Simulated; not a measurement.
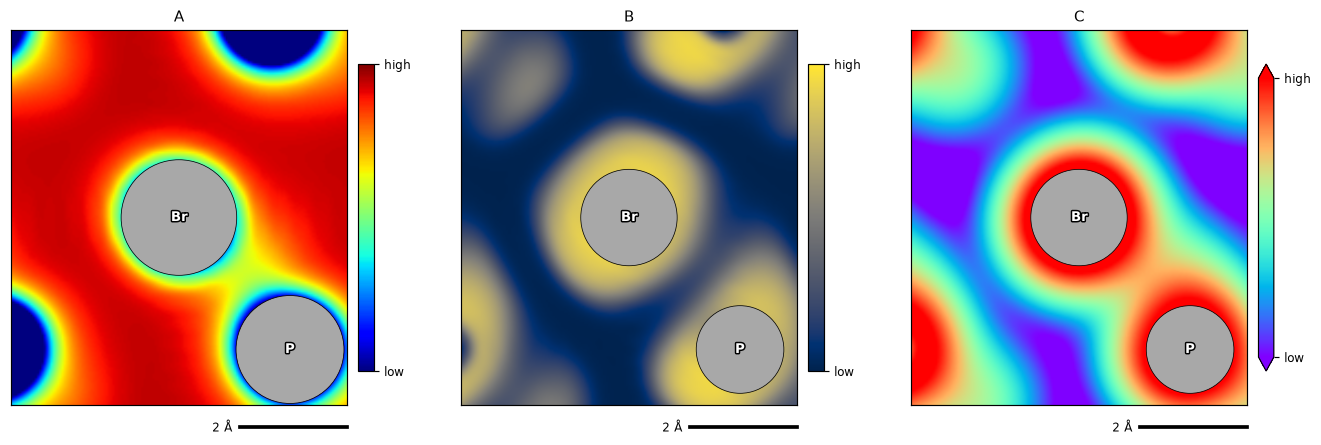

PBr: 3 fields on the (100) plane of the conventional cell, with unlabelled colour scales. Grey discs cover the atomic cores.

Space group P-1; a cell that goes back to a database of computed crystals (as listed there, or changed since), not necessarily the ambient phase.

All numbers below come from Kohn-Sham DFT of a periodic cell, PBE, built-in PAW.

The panels show electron localisation function, electrostatic potential energy of an electron and valence pseudo-density in some order. Assign them.

Answer. Panel A: electrostatic potential energy of an electron (low next to the atoms, rising into the space between them). Panel B: electron localisation function. Panel C: valence pseudo-density.

Run time: the PBE band structure behind this (4 atoms in its input) needed 5.6 s of wall time on 2 threads of AMD EPYC 7R43 (Zen 3), with a peak memory of 0.51 GiB. The host was shared with other jobs. The program was a development build.
